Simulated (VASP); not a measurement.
# MgO with PBE + D3(BJ): from relaxation to properties

How well does PBE + D3(BJ) reproduce what experiment finds for MgO? The cell is relaxed first, and properties follow on it. The steps: full relaxation (PBE + D3(BJ)), density, ELF and potential (PBE + D3(BJ)), bands along the symmetry lines (PBE + D3(BJ)), total and projected DOS (PBE + D3(BJ)), zone-centre phonons (PBE + D3(BJ)), dielectric tensor and Born charges (PBE + D3(BJ)), independent-particle dielectric function (PBE + D3(BJ)), core levels (PBE + D3(BJ)), bands along the symmetry lines (HSE06) and band structure (TB-mBJ). The start is a cell from a database of measured crystal structures.

Calculated with VASP 6.6.1; PBE with D3(BJ); plane waves and PAW (Mg, O), in the first sound run; inputs show where later runs differ.

The experiments to compare with:

“Fully strained epitaxial Ti1-xMgxN(001) layers” (2019, arxiv:1901.10525) reports for MgO, rock salt, by XRD reciprocal space map, 113 reflection (commercial single-crystal MgO(001) substrate): lattice constant a (cubic lattice constant of substrate) 4.212 ± 0.001 Å.

“Electronic structure of alkaline earth and post-transition metal oxides” (2009, arxiv:0908.1581) quotes from earlier work for MgO, rocksalt (bulk crystal): band gap (literature experimental gap) 7.83 eV [Literature value based on experiment; other listed experimental values range from 7.7 to …].

For MgO, rocksalt (wedged single crystal slab, 295 K), “Infrared Optical Properties of Ferropericlase (Mg1-xFexO): Experiment and Theory” (2007, arxiv:0704.2267) gives, by infrared reflectance, oscillator fit: ε∞ (high-frequency dielectric constant) 2.95 ± 0.1; infrared mode (TO phonon at Gamma (T1u)) 396.5 cm⁻¹.

**1. Set-up**

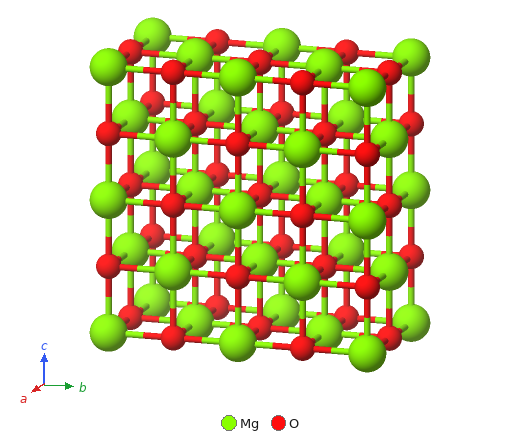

The cell as given, slightly off an axis (magnesium green, oxygen red). 1×2×2 cells are drawn. This picture shows the conventional cell, with its axes. Some periodic images of atoms are drawn too.

Structure file:

```xyz
2
Lattice="0.0000 2.1061 2.1061 2.1061 0.0000 2.1061 2.1061 2.1061 0.0000" Properties=species:S:1:pos:R:3 pbc="T T T"
Mg    0.0000    0.0000    0.0000
O     2.1061    2.1061    2.1061
```

**2. Full relaxation (PBE + D3(BJ))**

The start need not lie at this functional's minimum. ISIF = 3 frees volume, shape and positions, and EDIFFG sets the threshold on forces and stress at which the search stops. PBE, the usual starting point, adds the gradient of the density. A dispersion term adds the long-range attraction that semilocal functionals lack. D3 with Becke-Johnson damping keeps a finite attraction at short range.

File INCAR:

```
SYSTEM = MgO
PREC = Accurate
ENCUT = 520
EDIFF = 1E-06
NELM = 100
ISMEAR = 0
SIGMA = 0.05
LREAL = .FALSE.
ALGO = Normal
GGA = PE
IVDW = 12
NBANDS = 10
LORBIT = 11
LWAVE = .FALSE.
LCHARG = .FALSE.
KPAR = 2
IBRION = 2
NSW = 60
ISIF = 3
EDIFFG = -0.01
```

File POSCAR:

```
MgO
1.0
    0.0000000000      2.1060700000      2.1060700000
    2.1060700000      0.0000000000      2.1060700000
    2.1060700000      2.1060700000      0.0000000000
Mg O
1 1
Direct
    0.0000000000      0.0000000000      0.0000000000
    0.5000000000      0.5000000000      0.5000000000
```

File KPOINTS:

```
Automatic mesh
0
Gamma
9 9 9
0 0 0
```

The projector-augmented-wave data sets are Mg and O (PBE family, release 64).

Command:

```
> mpirun -np 2 vasp_std
```

The log of the run:

```text
[banner, memory and clock lines left out]
running    2 mpi-ranks, on    1 nodes
 distrk:  each k-point on    1 cores,    2 groups
 distr:  one band on    1 cores,    1 groups

 POSCAR found type information on POSCAR MgO
 POSCAR found :  2 types and       2 ions
 LDA part: xc-table for (Slater+PW92), standard interpolation
 POSCAR, INCAR and KPOINTS ok, starting setup
 FFT: planning ... GRIDC
 FFT: planning ... GRID_SOFT
 FFT: planning ... GRID
 WAVECAR not read
 entering main loop
       N       E                     dE             d eps       ncg     rms          rms(c)
DAV:   1     0.101984659944E+02    0.10198E+02   -0.46738E+03   828   0.713E+02
DAV:   2    -0.130071311801E+02   -0.23206E+02   -0.22215E+02   768   0.129E+02
DAV:   3    -0.134650483836E+02   -0.45792E+00   -0.45760E+00   810   0.162E+01
DAV:   4    -0.134659496064E+02   -0.90122E-03   -0.90121E-03   780   0.827E-01
DAV:   5    -0.134659525757E+02   -0.29693E-05   -0.29693E-05   792   0.473E-02    0.722E+00
DAV:   6    -0.119237641412E+02    0.15422E+01   -0.90634E+00   708   0.179E+01    0.224E+00
DAV:   7    -0.119110873915E+02    0.12677E-01   -0.48319E-02   742   0.217E+00    0.133E+00
DAV:   8    -0.119058109290E+02    0.52765E-02   -0.26272E-02   714   0.200E+00    0.205E-01
DAV:   9    -0.119055746658E+02    0.23626E-03   -0.35045E-04   790   0.144E-01    0.123E-01
DAV:  10    -0.119056007755E+02   -0.26110E-04   -0.39786E-04   748   0.162E-01    0.763E-03
DAV:  11    -0.119056022213E+02   -0.14458E-05   -0.16510E-06   776   0.117E-02    0.521E-03
DAV:  12    -0.119056021285E+02    0.92795E-07   -0.64771E-07   396   0.689E-03
   1 F= -.12491783E+02 E0= -.12491783E+02  d E =-.124918E+02
 curvature:   0.00 expect dE= 0.000E+00 dE for cont linesearch  0.000E+00
 trial: gam= 0.00000 g(F)=  0.973E-66 g(S)=  0.150E-02 ort = 0.000E+00 (trialstep = 0.100E+01)
 search vector abs. value=  0.150E-02
 bond charge predicted
       N       E                     dE             d eps       ncg     rms          rms(c)
DAV:   1    -0.119055825133E+02    0.19708E-04   -0.11671E-01   722   0.294E+00    0.576E-01
DAV:   2    -0.118998225843E+02    0.57599E-02   -0.36326E-02   726   0.119E+00    0.589E-02
DAV:   3    -0.118997761466E+02    0.46438E-04   -0.36913E-04   716   0.196E-01    0.339E-02
DAV:   4    -0.118997512807E+02    0.24866E-04   -0.32112E-05   736   0.517E-02    0.991E-03
DAV:   5    -0.118997512555E+02    0.25277E-07   -0.50090E-06   682   0.144E-02
   2 F= -.12492266E+02 E0= -.12492266E+02  d E =-.483171E-03
 trial-energy change:   -0.000483  1 .order   -0.000474   -0.001498    0.000550
 step:   0.7366(harm=  0.7315)  dis= 0.00000  next Energy=   -12.492339 (dE=-0.555E-03)
 bond charge predicted
       N       E                     dE             d eps       ncg     rms          rms(c)
DAV:   1    -0.119019049666E+02   -0.21537E-02   -0.80669E-03   724   0.771E-01    0.152E-01
DAV:   2    -0.119015036949E+02    0.40127E-03   -0.25287E-03   726   0.314E-01    0.152E-02
DAV:   3    -0.119015017617E+02    0.19332E-05   -0.25130E-05   714   0.510E-02    0.875E-03
DAV:   4    -0.119014996487E+02    0.21130E-05   -0.21912E-06   612   0.136E-02    0.259E-03
DAV:   5    -0.119014994093E+02    0.23941E-06   -0.33608E-07   360   0.377E-03
   3 F= -.12492337E+02 E0= -.12492337E+02  d E =-.554079E-03
 curvature:  -0.37 expect dE=-0.500E-09 dE for cont linesearch -0.500E-09
 trial: gam= 0.00000 g(F)=  0.390E-60 g(S)=  0.137E-08 ort =-0.143E-05 (trialstep = 0.947E+00)
 search vector abs. value=  0.147E-08
 reached required accuracy - stopping structural energy minimisation
```

Elapsed: 12 s, on 2 MPI ranks of AMD EPYC 7R43, shared host; peak memory 0.24 GiB.

The logs omit lines about the potential files and the build; timing stands in the text.

Parts of OUTCAR (step 2):

```text
ion  position               nearest neighbor table
   1  0.000  0.000  0.000-   2 2.11   2 2.11   2 2.11   2 2.11   2 2.11   2 2.11
   2  0.500  0.500  0.500-   1 2.11   1 2.11   1 2.11   1 2.11   1 2.11   1 2.11

  LATTYP: Found a face centered cubic cell.
 ALAT       =     4.2121400000

 Subroutine GETGRP returns: Found 48 space group operations
 (whereof 48 operations were pure point group operations)

The static configuration has the point symmetry O_h .

 Found     35 irreducible k-points:

   k-points           NKPTS =     35   k-points in BZ     NKDIM =     35   number of bands    NBANDS=     10

   dimension x,y,z NGX =    24 NGY =   24 NGZ =   24
   dimension x,y,z NGXF=    48 NGYF=   48 NGZF=   48

   ENCUT  =  520.0 eV  38.22 Ry    6.18 a.u.   5.54  5.54  5.54*2*pi/ulx,y,z

   NELECT =       8.0000    total number of electrons

 k-points in reciprocal lattice and weights: Automatic mesh
   0.00000000  0.00000000  0.00000000       0.001
   0.11111111  0.00000000  0.00000000       0.011
   0.22222222  0.00000000  0.00000000       0.011
   0.33333333  0.00000000  0.00000000       0.011
   0.44444444  0.00000000  0.00000000       0.011
   0.11111111  0.11111111  0.00000000       0.008
   0.22222222  0.11111111  0.00000000       0.033
   0.33333333  0.11111111  0.00000000       0.033
   0.44444444  0.11111111  0.00000000       0.033
[...]
-0.33333333  0.44444444  0.11111111       0.033
  -0.33333333  0.44444444  0.22222222       0.033

 Edisp (eV)   -0.59252

 average (electrostatic) potential at core
       1 -34.9331       2 -69.5047

 E-fermi :   3.4706

 k-point     1 :       0.0000    0.0000    0.0000
  band No.  band energies     occupation
      1     -14.0584      2.00000
      2       3.2444      2.00000
      3       3.2444      2.00000
      4       3.2444      2.00000
      5       8.0454      0.00000
      6      19.0875      0.00000
      7      19.0875      0.00000
      8      19.0875      0.00000
      9      23.0243      0.00000
    ...

 k-point     2 :       0.1111    0.0000    0.0000
  band No.  band energies     occupation
      1     -13.9267      2.00000
      2       2.4601      2.00000
      3       3.1607      2.00000
      4       3.1607      2.00000
      5       8.7971      0.00000
      6      17.6427      0.00000
      7      19.3822      0.00000
      8      19.3822      0.00000
      9      23.9818      0.00000
    ...

 k-point     3 :       0.2222    0.0000    0.0000
  band No.  band energies     occupation
      1     -13.5727      2.00000
      2       0.9520      2.00000
      3       2.9569      2.00000
      4       2.9569      2.00000
      5      10.1198      0.00000
      6      16.0936      0.00000
      7      19.9027      0.00000
      8      19.9027      0.00000
      9      23.3867      0.00000
    ...

 Edisp (eV)   -0.59084

  Total       0.00014     0.00014     0.00014    -0.00000     0.00000     0.00000
  in kB       0.01188     0.01188     0.01188    -0.00000     0.00000     0.00000
  external pressure =        0.01 kB  Pullay stress =        0.00 kB

  energy-cutoff  :      520.00
  volume of cell :       18.54
      direct lattice vectors                 reciprocal lattice vectors
     0.000000000  2.100685366  2.100685366    -0.238017558  0.238017558  0.238017558
     2.100685366  0.000000000  2.100685366     0.238017558 -0.238017558  0.238017558
     2.100685366  2.100685366 -0.000000000     0.238017558  0.238017558 -0.238017558

 POSITION                                       TOTAL-FORCE (eV/Angst)
 -----------------------------------------------------------------------------------
      0.00000      0.00000      0.00000         0.000000      0.000000      0.000000
      2.10069      2.10069      2.10069        -0.000000     -0.000000     -0.000000
 -----------------------------------------------------------------------------------
    total drift:                               -0.000000     -0.000000      0.000000

  FREE ENERGIE OF THE ION-ELECTRON SYSTEM (eV)
  ---------------------------------------------------
  free  energy   TOTEN  =       -12.4923372266 eV

  energy  without entropy=      -12.4923372266  energy(sigma->0) =      -12.49233723

 reached required accuracy - stopping structural energy minimisation

 total charge
# of ion       s       p       d       tot
------------------------------------------
    1        0.150   0.181   0.081   0.412
    2        1.542   3.565   0.000   5.107
--------------------------------------------------
tot          1.692   3.747   0.081   5.519

[... 3 further parts left out ...]
```

The gap is read on the k-mesh alone, so it is an upper bound where the band edges lie off the mesh. The run keeps the 48 symmetry operations of its start, so it cannot find a distortion of lower symmetry.

Step by step:

```csv
step,energy less that of the first step (eV),largest force (eV/Å),pressure (GPa),volume (Å³)
1,0.0000,0.0000,-1.23,18.68
2,-0.0005,0.0000,0.46,18.49
3,-0.0006,0.0000,0.00,18.54
```

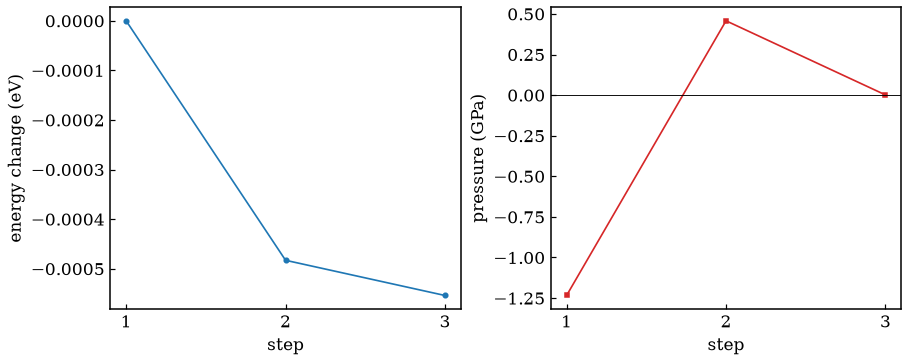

Energy and pressure along the relaxation.

```csv
"conventional cell, symmetrised",before,after,change
a (Å),4.212,4.201,-0.3 %
b (Å),4.212,4.201,-0.3 %
c (Å),4.212,4.201,-0.3 %
volume (Å³/atom),9.34,9.27,-0.8 %
```

Final coordinates:

```cif
data_structure
_symmetry_space_group_name_H-M 'P 1'
_symmetry_Int_Tables_number 1
_cell_length_a 2.9708
_cell_length_b 2.9708
_cell_length_c 2.9708
_cell_angle_alpha 60.000
_cell_angle_beta 60.000
_cell_angle_gamma 60.000
_cell_volume 18.54
loop_
_atom_site_label
_atom_site_type_symbol
_atom_site_fract_x
_atom_site_fract_y
_atom_site_fract_z
_atom_site_occupancy
Mg1 Mg 0.00000 0.00000 0.00000 1
O2 O 0.50000 0.50000 0.50000 1
```

Numbers from this step:

- electrons: 8
- bands: 10
- irreducible k-points: 35
- symmetry operations: 48
- free energy (TOTEN): -12.49 eV
- Fermi energy: 3.471 eV
- pressure: 0.001188 GPa
- metallic: no
- valence top at k: 0, 0, 0
- conduction bottom at k: 0, 0, 0
- least direct gap at k: 0, 0, 0
- SCF cycles over all ionic steps: 22
- gap on the k-mesh: 4.801 eV
- least direct gap on the k-mesh: 4.801 eV

It ends with forces that vanish by symmetry and a pressure of 0.00 GPa. The volume lies -0.8 % from that of the database's start, which holds the thermal and zero-point expansion of its experiment.

**3. Density, ELF and potential (PBE + D3(BJ))**

A single point on the relaxed cell gives a clean self-consistent state, with density, ELF and potential written out.

Edit INCAR of step 2 so:

```diff
@@ -14,7 +14,5 @@
 LWAVE = .FALSE.
-LCHARG = .FALSE.
-KPAR = 2
-IBRION = 2
-NSW = 60
-ISIF = 3
-EDIFFG = -0.01
+LCHARG = .TRUE.
+ISIF = 2
+LELF = .TRUE.
+LVHAR = .TRUE.
```

File POSCAR:

```
MgO
1.0
    0.0000000000      2.1006853663      2.1006853663
    2.1006853663      0.0000000000      2.1006853663
    2.1006853663      2.1006853663      0.0000000000
Mg O
1 1
Direct
    0.0000000000      0.0000000000      0.0000000000
    0.5000000000      0.5000000000      0.5000000000
```

KPOINTS is that of step 2.

Command:

```
> mpirun -np 2 vasp_std
```

The log of the run:

```text
[banner, memory and clock lines left out]
running    2 mpi-ranks, on    1 nodes
 distrk:  each k-point on    2 cores,    1 groups
 distr:  one band on    1 cores,    2 groups

 POSCAR found type information on POSCAR MgO
 POSCAR found :  2 types and       2 ions
 LDA part: xc-table for (Slater+PW92), standard interpolation
 POSCAR, INCAR and KPOINTS ok, starting setup
 FFT: planning ... GRIDC
 FFT: planning ... GRID_SOFT
 FFT: planning ... GRID
 WAVECAR not read
 entering main loop
       N       E                     dE             d eps       ncg     rms          rms(c)
DAV:   1     0.110400319103E+02    0.11040E+02   -0.46705E+03   812   0.715E+02
DAV:   2    -0.130259368134E+02   -0.24066E+02   -0.23592E+02   848   0.134E+02
DAV:   3    -0.134621657858E+02   -0.43623E+00   -0.43603E+00   818   0.159E+01
DAV:   4    -0.134631380050E+02   -0.97222E-03   -0.97221E-03   784   0.841E-01
DAV:   5    -0.134631410836E+02   -0.30786E-05   -0.30786E-05   788   0.468E-02    0.723E+00
DAV:   6    -0.119189814512E+02    0.15442E+01   -0.90080E+00   712   0.179E+01    0.222E+00
DAV:   7    -0.119066866652E+02    0.12295E-01   -0.46817E-02   742   0.215E+00    0.133E+00
DAV:   8    -0.119015018603E+02    0.51848E-02   -0.25730E-02   708   0.198E+00    0.202E-01
DAV:   9    -0.119012744319E+02    0.22743E-03   -0.33955E-04   792   0.141E-01    0.122E-01
DAV:  10    -0.119013022309E+02   -0.27799E-04   -0.39439E-04   750   0.161E-01    0.780E-03
DAV:  11    -0.119013036401E+02   -0.14091E-05   -0.15962E-06   774   0.116E-02    0.512E-03
DAV:  12    -0.119013035393E+02    0.10082E-06   -0.63764E-07   392   0.684E-03
   1 F= -.12492141E+02 E0= -.12492141E+02  d E =-.150160E-12
```

Wall time 9.2 s (2 MPI ranks); peak memory 0.18 GiB; 15 s of CPU time.

From OUTCAR (step 3):

```text
  LATTYP: Found a face centered cubic cell.
 ALAT       =     4.2013707326

The static configuration has the point symmetry O_h .

 Found     35 irreducible k-points:

   ENCUT  =  520.0 eV  38.22 Ry    6.18 a.u.   5.52  5.52  5.52*2*pi/ulx,y,z

   NELECT =       8.0000    total number of electrons

 E-fermi :   3.4707

 k-point     1 :       0.0000    0.0000    0.0000
  band No.  band energies     occupation
      1     -14.0583      2.00000
      2       3.2445      2.00000
      3       3.2445      2.00000
      4       3.2445      2.00000
      5       8.0454      0.00000
      6      19.0875      0.00000
      7      19.0875      0.00000
      8      19.0875      0.00000
      9      23.0243      0.00000
    ...

 k-point     2 :       0.1111    0.0000    0.0000
  band No.  band energies     occupation
      1     -13.9265      2.00000
      2       2.4602      2.00000
      3       3.1608      2.00000
      4       3.1608      2.00000
      5       8.7972      0.00000
      6      17.6428      0.00000
      7      19.3822      0.00000
      8      19.3822      0.00000
      9      23.9819      0.00000
    ...

 Edisp (eV)   -0.59084

  Total      -0.00044    -0.00044    -0.00044    -0.00000    -0.00000    -0.00000
  in kB      -0.03833    -0.03833    -0.03833    -0.00000    -0.00000    -0.00000
  external pressure =       -0.04 kB  Pullay stress =        0.00 kB

  energy-cutoff  :      520.00
  volume of cell :       18.54
      direct lattice vectors                 reciprocal lattice vectors
     0.000000000  2.100685366  2.100685366    -0.238017558  0.238017558  0.238017558
     2.100685366  0.000000000  2.100685366     0.238017558 -0.238017558  0.238017558
     2.100685366  2.100685366  0.000000000     0.238017558  0.238017558 -0.238017558

 POSITION                                       TOTAL-FORCE (eV/Angst)
 -----------------------------------------------------------------------------------
      0.00000      0.00000      0.00000         0.000000      0.000000      0.000000
      2.10069      2.10069      2.10069         0.000000      0.000000      0.000000
 -----------------------------------------------------------------------------------
    total drift:                               -0.000000     -0.000000      0.000000

  FREE ENERGIE OF THE ION-ELECTRON SYSTEM (eV)
  ---------------------------------------------------
  free  energy   TOTEN  =       -12.4921413566 eV

  energy  without entropy=      -12.4921413566  energy(sigma->0) =      -12.49214136

 total charge
# of ion       s       p       d       tot
------------------------------------------
    1        0.150   0.181   0.081   0.412
    2        1.542   3.565   0.000   5.108
--------------------------------------------------
tot          1.692   3.747   0.081   5.519

[... 4 parts as in an earlier step ...]

[... 6 further parts left out ...]
```

Numbers from this step:

```yaml
scf_cycles: 12
pressure: -0.003833 GPa
```

Valence electrons inside each PAW sphere by angular momentum. Sphere charges, by row:

```csv
atom,s (e),p (e),d (e),tot (e)
Mg1,0.15,0.181,0.081,0.412
O2,1.542,3.565,0,5.108
```

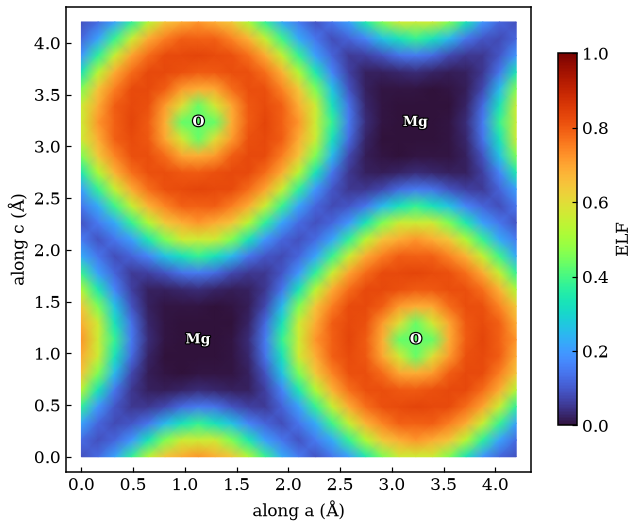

ELF in the ac plane of the conventional cell at fractional y = 0.000, with atoms of Mg and O within 0.2 Å of it. It is the smooth field of the valence electrons, not physical close to the nuclei. The map starts off the cell's origin, so that atoms lie inside it.

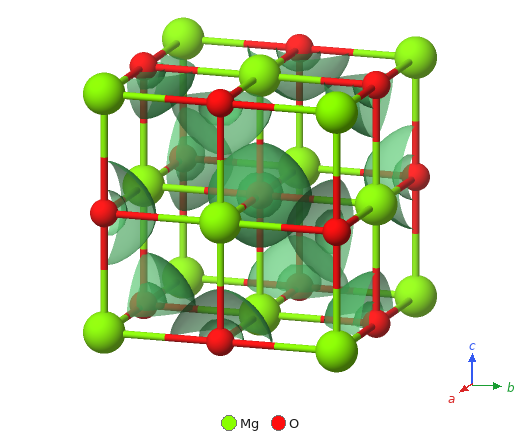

Surface of ELF = 0.75.

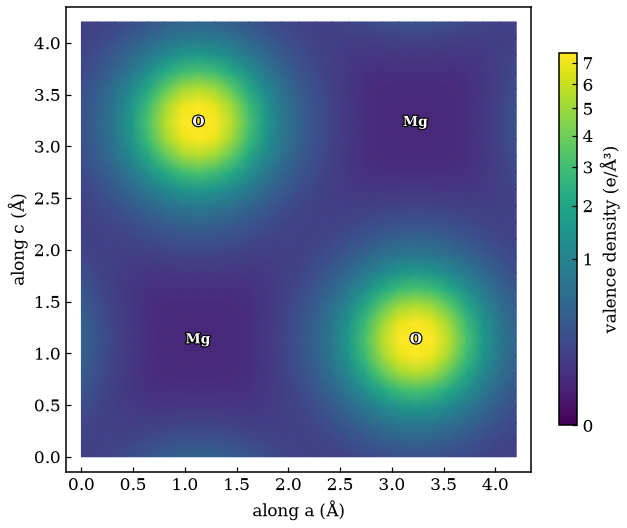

Valence density in the ac plane of the conventional cell at fractional y = 0.000, with atoms of Mg and O within 0.2 Å of it. It is the smooth field of the valence electrons, not physical close to the nuclei. The map starts off the cell's origin, so that atoms lie inside it. The colour scale is stretched toward low values.

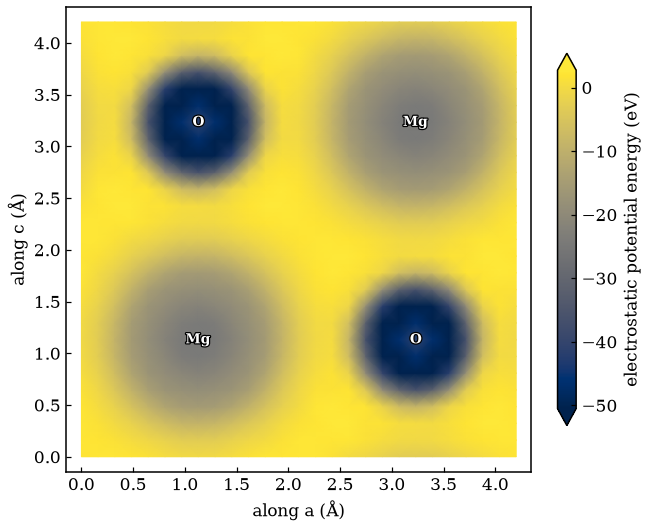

Electrostatic potential energy in the ac plane of the conventional cell at fractional y = 0.000, with atoms of Mg and O within 0.2 Å of it. With pseudopotentials it is smooth inside the atoms' cores, unlike the true potential. The map starts off the cell's origin, so that atoms lie inside it.

In this run the pressure is 0.00 GPa, small enough to go on.

[end of part 1 of 5]

[Lines on the potential files, build, host, timing and source positions are cut from VASP's logs without a mark.]

[Logs are printed without paths, hosts, clocks, repeated set-up lines and the standing remarks that a program may print on its own settings, such as how far it seeks lower states.]

[Hosts, paths, dates, database ids (printed as entryN), source tags and the programs' standing remarks are cut or masked in the printed files.]

[A measured line is paired with the nearest computed mode of its activity, which favours agreement.]

[In band tables of VASP the shares of atoms and orbitals are scaled to a sum of 1 inside the atoms' spheres.]
